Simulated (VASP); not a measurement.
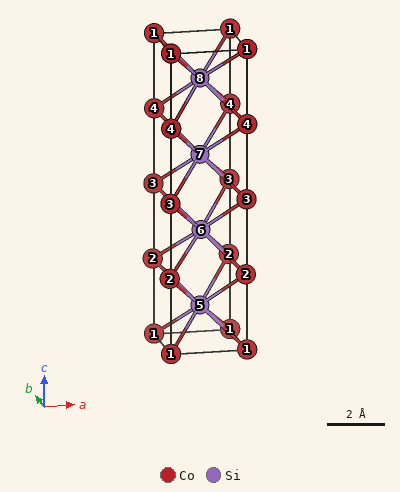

The input geometry (ball-and-stick view of the cell of the calculation, seen slightly off an axis; atoms are numbered from 1 in the order of the input). Near neighbours in the crystal (not all of them lie inside the picture): Co has 8 Si at 2.35 to 2.45 Å; Si has 8 Co at 2.35 to 2.45 Å.

## Run report: CoSi, single-point calculation (part 1 of 2)

- system: CoSi (P1, 8 atoms in the cell)
- method: Kohn-Sham DFT of a periodic cell, PBE, VASP PAW PBE potentials, minimal, spin-polarised (VASP 6.6.1)

The structure derives from a Materials Project entry. It belongs to a series of runs on one base structure; here: scf = ALGO=Normal IMIX=4 AMIX=0.1 BMIX=1.0 MAXMIX=-45 NELMDL=-5 EDIFF=1e-06 NELM=80 AMIX_MAG=1.6 BMIX_MAG=1.0 empty=6; supercell [1, 1, 4], atoms moved at random by about 0.05 A.

### INCAR
```
SYSTEM = CoSi
PREC = Accurate ; ENCUT = 500
EDIFF = 1E-6 ; ISMEAR = 0
SIGMA = 0.05 ; LREAL = .FALSE.
LASPH = .TRUE. ; NELM = 80
ALGO = Normal ; ISIF = 2
LWAVE = .FALSE. ; LCHARG = .FALSE.
ISPIN = 2 ; MAGMOM = 2 2 2 2 0 0 0 0
LORBIT = 11 ; LMAXMIX = 4
GGA = PE ; IMIX = 4
AMIX = 0.1 ; BMIX = 1.0
MAXMIX = -45 ; NELMDL = -5
AMIX_MAG = 1.6 ; BMIX_MAG = 1.0
NBANDS = 32
```

### KPOINTS
```
Automatic mesh
0
G
  6 6 2
  0 0 0
```

### POSCAR
```
CoSi
1.0
    2.7813340000      0.0000000000      0.0000000000
    0.0000000000      2.7813340000      0.0000000000
    0.0000000000      0.0000000000     11.1253360000
Co Si
4 4
Direct
    0.0037280000      0.0088620000      0.0008910000
   -0.0140560000      0.0097650000      0.2512040000
   -0.0057920000      0.0062680000      0.5009830000
    0.0031730000      0.0003070000      0.7514740000
    0.4920560000      0.4982430000      0.1237000000
    0.5064590000      0.5004280000      0.3742110000
    0.4915660000      0.4972260000      0.6250220000
    0.4970270000      0.5139580000      0.8777150000
```

Hardware: 1 thread of Intel Xeon (Granite Rapids), 64 GiB of memory available, shared host.

Command:
```bash
cat potpaw_PBE.64/Co/POTCAR potpaw_PBE.64/Si/POTCAR > POTCAR
mpirun -np 1 vasp_std > vasp.out
```

### OSZICAR
```
N       E                     dE             d eps       ncg     rms          rms(c)
DAV:   1     0.352370253082E+03    0.35237E+03   -0.21811E+04  5120   0.180E+03
DAV:   2    -0.269978810131E+02   -0.37937E+03   -0.36868E+03  5120   0.390E+02
DAV:   3    -0.571091325033E+02   -0.30111E+02   -0.28470E+02  6024   0.128E+02
DAV:   4    -0.585491746826E+02   -0.14400E+01   -0.14060E+01  6784   0.258E+01
DAV:   5    -0.586099126667E+02   -0.60738E-01   -0.60712E-01  6936   0.483E+00    0.303E+01
DAV:   6    -0.533265055414E+02    0.52834E+01   -0.20057E+01  7592   0.459E+01    0.156E+01
DAV:   7    -0.533812311264E+02   -0.54726E-01   -0.36176E+00  7872   0.187E+01    0.123E+01
DAV:   8    -0.533674676093E+02    0.13764E-01   -0.10876E+00  8344   0.133E+01    0.108E+01
DAV:   9    -0.533314676650E+02    0.36000E-01   -0.12389E+00  9112   0.136E+01    0.983E+00
DAV:  10    -0.530428720335E+02    0.28860E+00   -0.10631E+00  8016   0.113E+01    0.496E+00
DAV:  11    -0.531242243017E+02   -0.81352E-01   -0.17921E+00  8440   0.149E+01    0.620E+00
DAV:  12    -0.530143840071E+02    0.10984E+00   -0.14071E+00  8944   0.128E+01    0.334E+00
DAV:  13    -0.530607267751E+02   -0.46343E-01   -0.29132E-01  8200   0.711E+00    0.234E+00
DAV:  14    -0.530984255098E+02   -0.37699E-01   -0.80757E-02  7824   0.352E+00    0.151E+00
DAV:  15    -0.531056518938E+02   -0.72264E-02   -0.23446E-02  7744   0.194E+00    0.116E+00
DAV:  16    -0.531070172237E+02   -0.13653E-02   -0.16357E-02  7912   0.171E+00    0.878E-01
DAV:  17    -0.531050292445E+02    0.19880E-02   -0.99104E-03  8240   0.139E+00    0.600E-01
DAV:  18    -0.531056584842E+02   -0.62924E-03   -0.54417E-03  7952   0.667E-01    0.631E-01
DAV:  19    -0.531041181129E+02    0.15404E-02   -0.64747E-03  7424   0.110E+00    0.541E-01
DAV:  20    -0.531045915231E+02   -0.47341E-03   -0.47039E-03  7872   0.744E-01    0.265E-01
DAV:  21    -0.531050296318E+02   -0.43811E-03   -0.11831E-03  7840   0.399E-01    0.170E-01
DAV:  22    -0.531050370234E+02   -0.73916E-05   -0.66569E-04  7920   0.422E-01    0.637E-02
DAV:  23    -0.531050391114E+02   -0.20881E-05   -0.13676E-04  7144   0.110E-01    0.525E-02
DAV:  24    -0.531050340399E+02    0.50715E-05   -0.50647E-05  7848   0.925E-02    0.493E-02
DAV:  25    -0.531050247756E+02    0.92643E-05   -0.34435E-05  7776   0.846E-02    0.233E-02
DAV:  26    -0.531050222032E+02    0.25725E-05   -0.12257E-05  6000   0.348E-02    0.167E-02
DAV:  27    -0.531050220451E+02    0.15806E-06   -0.44235E-06  4952   0.335E-02
   1 F= -.53105022E+02 E0= -.53101033E+02  d E =-.797737E-02  mag=     2.6104
```

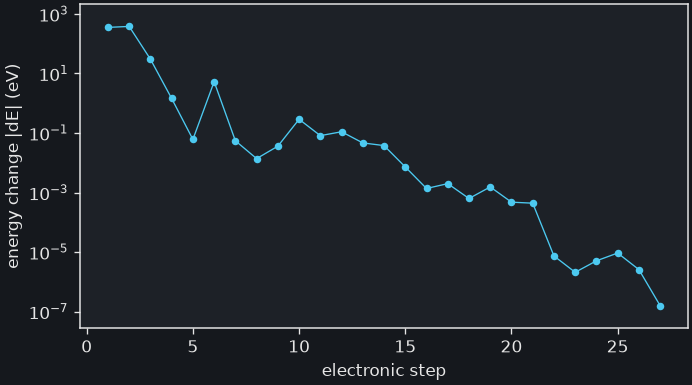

Convergence of the self-consistent field: energy change |dE| against the electronic step. It takes 27 electronic steps. The density is held fixed in the first few steps, and dE rises again when its update begins.

### Parts of OUTCAR
```
SYSTEM = CoSi
   PREC = Accurate
   ENCUT = 500
   EDIFF = 1E-6
   ISMEAR = 0
   LREAL = .FALSE.
   LASPH = .TRUE.
   NELM = 80
   ISIF = 2
   ISPIN = 2
   LORBIT = 11
   GGA = PE
   IMIX = 4
   AMIX = 0.1
   NELMDL = -5
   AMIX_MAG = 1.6

 Found     40 irreducible k-points:

 Following reciprocal coordinates:
            Coordinates               Weight
  0.000000  0.000000  0.000000      1.000000
  0.166667  0.000000  0.000000      2.000000
  0.000000  0.166667  0.000000      2.000000
  0.333333  0.000000  0.000000      2.000000
  0.000000  0.333333  0.000000      2.000000
  0.500000  0.000000  0.000000      1.000000
   k-points           NKPTS =     40   k-points in BZ     NKDIM =     40   number of bands    NBANDS=     32
   number of dos      NEDOS =    301   number of ions     NIONS =      8
   total plane-waves  NPLWV =  33600
   dimension x,y,z NGX =    20 NGY =   20 NGZ =   84
   dimension x,y,z NGXF=    40 NGYF=   40 NGZF=  168
   ions per type =               4   4
   NGX,Y,Z   is equivalent  to a cutoff of  11.95, 11.95, 12.55 a.u.
   NGXF,Y,Z  is equivalent  to a cutoff of  23.91, 23.91, 25.10 a.u.
 SYSTEM =  CoSi
   PREC   = accura    normal or accurate (medium, high low for compatibility)
   ISTART =      0    job   : 0-new  1-cont  2-samecut
   ICHARG =      2    charge: 1-file 2-atom 10-const
   ISPIN  =      2    spin polarized calculation?
   LNONCOLLINEAR =      F non collinear calculations
   LSORBIT =      F    spin-orbit coupling
   LASPH  =      T    aspherical Exc in radial PAW
   ENCUT  =  500.0 eV  36.75 Ry    6.06 a.u.   5.07  5.07 20.28*2*pi/ulx,y,z
   NELM   =     80;   NELMIN=  2; NELMDL= -5     # of ELM steps
   EDIFF  = 0.1E-05   stopping-criterion for ELM
   LREAL  =      F    real-space projection
   EDIFFG = 0.1E-04   stopping-criterion for IOM
   NSW    =      0    number of steps for IOM
   IBRION =     -1    ionic relax: 0-MD 1-quasi-New 2-CG
   NFREE  =      0    steps in history (QN), initial steepest desc. (CG)
   ISIF   =      2    stress and relaxation
   ISYM   =      2    0-nonsym 1-usesym 2-fastsym
   POTIM  = 0.5000    time-step for ionic-motion
   TEBEG  =    0.0;   TEEND  =   0.0 temperature during run
   PSTRESS=    0.0 pullay stress
   NELECT =      52.0000    total number of electrons
   NUPDOWN=      -1.0000    fix difference up-down
   EMIN   =  10.00;   EMAX   =-10.00  energy-range for DOS
   EFERMI =   0.00;   METHOD = LEGACY
   ISMEAR =     0;   SIGMA  =   0.05  broadening in eV -4-tet -1-fermi 0-gaus
   EFERMI_NEDOS =   21; number of points for ismear=-14 and -15
   IALGO  =     38    algorithm
   IMIX   =      4    mixing-type and parameters
     AMIX     =   0.10;   BMIX     =  1.00
     AMIX_MAG =   1.60;   BMIX_MAG =  1.00
  volume/ion in A,a.u.               =      10.76        72.60
  Fermi-wavevector in a.u.,A,eV,Ry     =   1.384000  2.615381 26.061367  1.915456
  Thomas-Fermi vector in A             =   2.508545
   LORBIT       =     11    0 simple, 1 ext, 2 COOP (PROOUT), +10 PAW based schemes
   GGA     = PE    functional components
   LHFCALC =     F    Hartree Fock is set to
   AEXX    =    0.0000 exact exchange contribution
   IVDW    =     0    specifies the selected vdW correction
   LEPSILON=     F    determine dielectric tensor
   LRPA    =     F    only Hartree local field effects (RPA)
 spin polarized calculation
 Gauss-broadening in eV      SIGMA  =   0.05
  energy-cutoff  :      500.00
  volume of cell :       86.06
 maximum number of plane-waves:      2208
   NGX = 11   NGY = 11   NGZ = 41

 number of electron      51.9999998 magnetization       2.6114242

 Free energy of the ion-electron system (eV)
  ---------------------------------------------------
  ext. energy  EPLUGINS =         0.00000000
  ---------------------------------------------------
  free energy    TOTEN  =       -53.10502205 eV

  energy without entropy =      -53.09704468  energy(sigma->0) =      -53.10103336

 E-fermi :  12.9088     XC(G=0): -12.9427     alpha+bet :-20.0870

 val. band max:       12.9064796439   @ k =   0.3333   0.0000   0.5000
 cond. band min:      12.9096008671   @ k =   0.0000   0.3333   0.5000
 fundamental gap:      0.0031212233
 Fermi energy:        12.9088257826

 spin component 1

 k-point     1 :       0.0000    0.0000    0.0000
  band No.  band energies     occupation
      1      -1.4150      1.00000
      2      -0.2695      1.00000
      3      -0.1914      1.00000
      4       2.4648      1.00000
      5       3.9953      1.00000
      6       7.5143      1.00000
      7       7.5555      1.00000
      8       8.6255      1.00000
      9       8.6364      1.00000
     10       8.9699      1.00000
     11       8.9787      1.00000
     12       9.3514      1.00000
     13       9.9856      1.00000
     14       9.9878      1.00000
     15      10.4996      1.00000
     16      10.5021      1.00000
     17      10.5152      1.00000
     18      10.5161      1.00000
     19      11.2162      1.00000
     20      11.2185      1.00000
     21      11.2241      1.00000
     22      11.2955      1.00000
     23      11.3000      1.00000
     24      11.3744      1.00000
     25      11.9755      1.00000
     26      12.4298      1.00000
     27      12.4786      1.00000
     28      15.8258      0.00000
     29      15.8297      0.00000
     30      15.8329      0.00000
     31      17.5368      0.00000
     32      17.5401      0.00000

 k-point     2 :       0.1667    0.0000    0.0000
  band No.  band energies     occupation
      1      -0.8837      1.00000
      2       0.2330      1.00000
      3       0.3098      1.00000
      4       2.8132      1.00000
      5       4.5261      1.00000
      6       7.7921      1.00000
      7       7.8313      1.00000
      8       8.2890      1.00000
      9       8.7368      1.00000
     10       8.7508      1.00000
     11       8.7927      1.00000
     12       9.4574      1.00000
     13       9.5601      1.00000
     14      10.0800      1.00000
     15      10.0939      1.00000
     16      10.0975      1.00000
     17      10.5514      1.00000
     18      10.5678      1.00000
     19      10.8263      1.00000
     20      10.8333      1.00000
     21      11.0129      1.00000
     22      11.0198      1.00000
     23      11.1095      1.00000
     24      11.2581      1.00000
     25      11.9452      1.00000
     26      12.7821      0.99983
     27      12.8184      0.99474
     28      13.4863      0.00000
     29      14.9673      0.00000
     30      15.0316      0.00000
     31      16.6788      0.00000
     32      16.6830      0.00000

 k-point     3 :       0.0000    0.1667    0.0000
  band No.  band energies     occupation
      1      -0.8837      1.00000
      2       0.2330      1.00000
      3       0.3098      1.00000
      4       2.8131      1.00000
      5       4.5261      1.00000
      6       7.7921      1.00000
      7       7.8315      1.00000
      8       8.2882      1.00000
      9       8.7367      1.00000
     10       8.7511      1.00000
     11       8.7936      1.00000
     12       9.4573      1.00000
     13       9.5586      1.00000
     14      10.0816      1.00000
     15      10.0912      1.00000
     16      10.0975      1.00000
     17      10.5531      1.00000
     18      10.5682      1.00000
     19      10.8272      1.00000
     20      10.8334      1.00000
     21      11.0128      1.00000
     22      11.0194      1.00000
     23      11.1096      1.00000
     24      11.2574      1.00000
     25      11.9454      1.00000
     26      12.7840      0.99979
     27      12.8190      0.99447
     28      13.4834      0.00000
     29      14.9674      0.00000
     30      15.0304      0.00000
     31      16.6787      0.00000
     32      16.6869      0.00000

 k-point     4 :       0.3333    0.0000    0.0000
  band No.  band energies     occupation
      1       0.6485      1.00000
      2       1.6592      1.00000
      3       1.7322      1.00000
      4       3.7306      1.00000
      5       5.9986      1.00000
      6       6.2982      1.00000
      7       7.0288      1.00000
      8       7.0701      1.00000
      9       8.4291      1.00000
     10       8.4718      1.00000
     11       8.5064      1.00000
     12       9.1484      1.00000
     13       9.4252      1.00000
     14       9.8101      1.00000
     15       9.8233      1.00000
     16      10.2271      1.00000
     17      10.2315      1.00000
     18      10.3170      1.00000
     19      10.3955      1.00000
     20      10.4163      1.00000
     21      10.6464      1.00000
     22      10.8052      1.00000
     23      10.8215      1.00000
     24      11.3306      1.00000
     25      11.7965      1.00000
     26      12.0544      1.00000
     27      12.2282      1.00000
     28      12.2591      1.00000
     29      14.5808      0.00000
     30      14.6271      0.00000
     31      14.8876      0.00000
     32      15.7326      0.00000

 k-point     5 :       0.0000    0.3333    0.0000
  band No.  band energies     occupation
      1       0.6486      1.00000
      2       1.6591      1.00000
      3       1.7322      1.00000
      4       3.7302      1.00000
      5       5.9988      1.00000
      6       6.2981      1.00000
      7       7.0285      1.00000
      8       7.0704      1.00000
      9       8.4303      1.00000
     10       8.4690      1.00000
     11       8.5082      1.00000
     12       9.1490      1.00000
     13       9.4241      1.00000
     14       9.8078      1.00000
     15       9.8230      1.00000
     16      10.2285      1.00000
     17      10.2312      1.00000
     18      10.3183      1.00000
     19      10.3951      1.00000
     20      10.4169      1.00000
     21      10.6468      1.00000
     22      10.8068      1.00000
     23      10.8223      1.00000
     24      11.3302      1.00000
     25      11.7967      1.00000
     26      12.0534      1.00000
     27      12.2280      1.00000
     28      12.2589      1.00000
     29      14.5821      0.00000
     30      14.6269      0.00000
     31      14.8867      0.00000
     32      15.7327      0.00000
```

Cost: the PBE single point behind this (8 atoms in its input) needed 2.9 min of wall time on one MPI rank of Intel Xeon 6975P-C (Granite Rapids). The machine was shared, so the time is rough.
